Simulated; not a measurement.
# What the image correction does: H_i in CaLa₂S₄

An H interstitial, placed at a bond centre next to S (H_i) in CaLa₂S₄ (I4̄2d), in a supercell of 56 atoms. The total energies were computed with PBEsol. The same total energies are turned into formation energies twice: with the image charges screened by the host's static dielectric constant, and with the electronic dielectric constant.

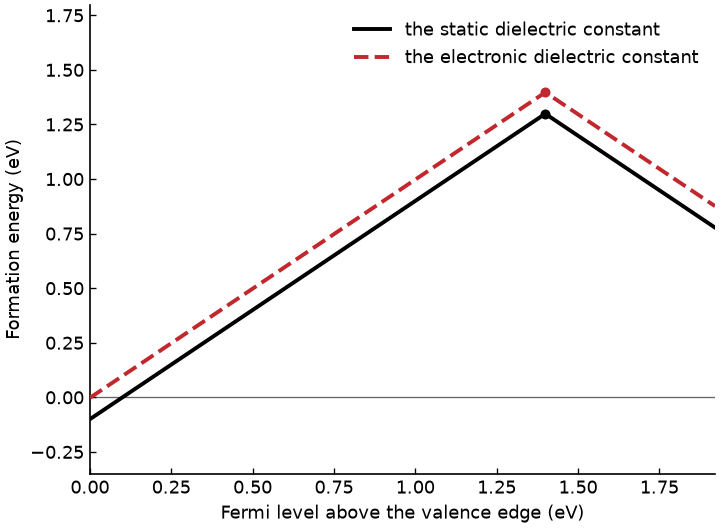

| charge state | static dielectric constant (eV) | the electronic dielectric constant (eV) | difference (eV) |
| --- | --- | --- | --- |
| +1 | −0.10 | 0.00 | 0.10 |
| 0 | 1.78 | 1.78 | 0.00 |
| −1 | 2.70 | 2.80 | 0.10 |

The ions were relaxed, so their share of the screening is missing; the state −1 shifts up by 0.10 eV, while the neutral one stays. ε(+1/−1) moves from 1.40 to 1.40 eV above the valence edge. Energies are for the Fermi level at the valence edge, with pure elements as references.

Wall times in the study that this comes from, which may hold more runs than are used here, all on 4 threads of Arm Neoverse V2, shared host:

| run | level | formula | atoms | charge | k-mesh | cutoff | runs | wall time |
| --- | --- | --- | --- | --- | --- | --- | --- | --- |
| relaxation of atoms | PBEsol | Ca8La16HS32 | 57 | -1 | 1×1×1 | 420 eV | 1 | 3.9 min |
| relaxation of atoms | PBEsol, spin-polarised | Ca8La16HS32 | 57 | 0 | 1×1×1 | 420 eV | 1 | 8.4 min |
| relaxation of atoms | PBEsol | Ca8La16HS32 | 57 | +1 | 1×1×1 | 420 eV | 1 | 2.4 min |
| relaxation of atoms | PBEsol | CaLa2S4 | 56 | 0 | 1×1×1 | 420 eV | 1 | 1.7 min |
| SCF and bands | PBEsol | CaLa2S4 | 14 | 0 | 5×5×5 | 420 eV | 2 | 2.4 min each |
| SCF, from a saved state | PBEsol | Ca8La16HS32 | 57 | -1 | 2×2×2 | 420 eV | 1 | 2.1 min |
| SCF, from a saved state | PBEsol, spin-polarised | Ca8La16HS32 | 57 | 0 | 2×2×2 | 420 eV | 2 | 5 to 5.4 min each |
| SCF and fields at the nuclei, from a saved state | PBEsol, spin-polarised | Ca8La16HS32 | 57 | 0 | 2×2×2 | 420 eV | 1 | 6 min |
| SCF, from a saved state | PBEsol | Ca8La16HS32 | 57 | +1 | 2×2×2 | 420 eV | 1 | 2.2 min |
| SCF | PBEsol | CaLa2S4 | 56 | 0 | 2×2×2 | 420 eV | 1 | 2.7 min |
| place-levels (post-processing) | PBEsol | Ca8La16HS32 | 57 | 0 | – | – | 1 | 0.29 s |
| place-levels (post-processing) (altered settings) | PBEsol | Ca8La16HS32 | 57 | 0 | – | – | 1 | 0.29 s |

Each time is that of one step. Some steps read the files of earlier runs, which need not all be listed here.
